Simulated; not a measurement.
**Single-point calculation of CH$_{3}$F$_{2}$InS**

CH$_{3}$F$_{2}$InS, multiplicity 3, computed with UKS PBEsol/def2-TZVP.

Some settings of this run were made unusual or wrong on purpose. The geometry comes from this level: PBE0-D4/def2-TZVP. Figures and captions count atoms from 1; the log counts them from 0 in places.

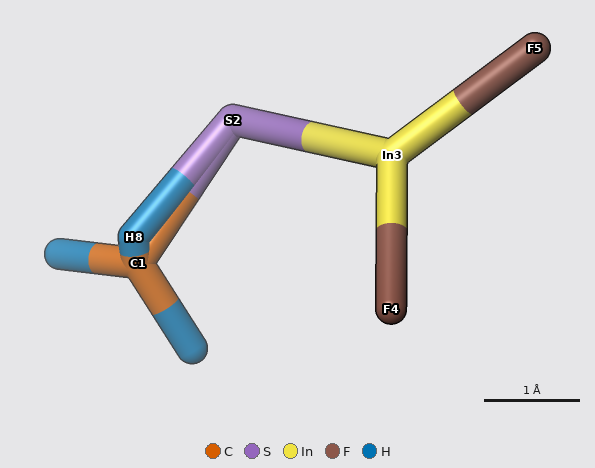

Fig. 1: The structure as given in the input (stick view, seen at a tilt; atoms are numbered from 1 in the order of the input). Sticks mark near contacts.

### Input
```yaml
crystal:
  periodic: [false, false, false]
  atoms:
    - {symbol: C, position_ang: [-0.473918, -0.628520, 1.253422]}
    - {symbol: S, position_ang: [0.670333, 0.764958, 0.979351]}
    - {symbol: In, position_ang: [0.669130, 0.868821, -1.356461]}
    - {symbol: F, position_ang: [-0.403573, -0.378200, -2.388270]}
    - {symbol: F, position_ang: [1.631899, 2.081225, -2.509965]}
    - {symbol: H, position_ang: [-1.469636, -0.410909, 0.873144]}
    - {symbol: H, position_ang: [-0.525533, -0.747669, 2.335807]}
    - {symbol: H, position_ang: [-0.173918, -0.628520, 1.253422]}
basis:
  gaussian: {orbitals: def2-TZVP}
magnetization: {spin_polarized: true, initial_magnetization: 2}
hamiltonian: {xc: {name: PBEsol}}
output: {forces: true}
```

Command:
```bash
dft run in.yaml --threads 4 --pin off --events-out ev --progress --plain --max-ram 10444MiB
```

### The program's output
```
Functional definition: PBEsol
  name "PBEsol"
  cite "Perdew et al., Phys. Rev. Lett. 100, 136406 (2008) doi:10.1103/PhysRevLett.100.136406"
  cite "Perdew, Burke & Ernzerhof, Phys. Rev. Lett. 77, 3865 (1996) doi:10.1103/PhysRevLett.77.3865"
  parent pbesol
  exchange = pbesol_x
  correlation = pbesol_c
1273 factors; their error is unknown
mean field evaluation 1: about -22335.3071 eV, gradient 1.1e2 eV
mean field evaluation 2: about -22127.9299 eV, gradient 1.8e2 eV
mean field evaluation 4: about -22352.5786 eV, gradient 7.7e1 eV
mean field evaluation 8: about -22380.0391 eV, gradient 6.4e0 eV
mean field evaluation 16: about -22380.3153 eV, gradient 1.9e-1 eV
mean field evaluation 32: about -22375.9942 eV, gradient 2.3e1 eV
mean field evaluation 64: about -22379.3066 eV, gradient 2.7e0 eV
mean field -22380.31545682 eV, -822.4614231156 hartree, gradient 2.4e-5 eV, S^2 2.004433; 6 other end points of the search recorded, 0 dependent functions left out
the calculation of the forces begins
reference -22380.31552652 eV, -822.4614256769 hartree; 33, 31 occupied and 165, 167 virtual orbitals, 1273 factors
Total energy: -22380.31552652 eV, -822.4614256769 hartree
Atom 0 at    -0.473918    -0.628520     1.253422 Å, force  -635.090074     2.658540     6.603701 eV/Å
Atom 1 at     0.670333     0.764958     0.979351 Å, force     1.293856     1.997293     0.073945 eV/Å
Atom 2 at     0.669130     0.868821    -1.356461 Å, force     0.315254     0.476815    -1.091023 eV/Å
Atom 3 at    -0.403573    -0.378200    -2.388270 Å, force    -0.269900    -0.294937    -0.021875 eV/Å
Atom 4 at     1.631899     2.081225    -2.509965 Å, force     0.472711     0.663190    -0.719952 eV/Å
Atom 5 at    -1.469636    -0.410909     0.873144 Å, force     1.660411    -0.897358    -0.466988 eV/Å
Atom 6 at    -0.525533    -0.747669     2.335807 Å, force    -0.690841    -0.606667    -0.499979 eV/Å
Atom 7 at    -0.173918    -0.628520     1.253422 Å, force   632.308584    -3.996876    -3.877830 eV/Å
Dipole moment:    -0.388166    -0.198299     1.141770 e Å
```

### What the run reported

```csv
quantity,value
outcome,converged
total energy,−22380.3155 eV
⟨S²⟩,2.004
SCF solution under orbital rotations,stable
largest force (length of the vector),635.130 eV/Å
dipole moment,5.87 D
hardware,"4 threads of Arm Neoverse V1, 23 GiB of memory available, shared host"
wall time,17 s (CPU time 64 s)
peak memory,0.56 GiB
```

### What went wrong

A setting was made wrong on purpose: two atoms are placed far too close. The program still converged; that alone doesn't make its numbers results for the intended system.
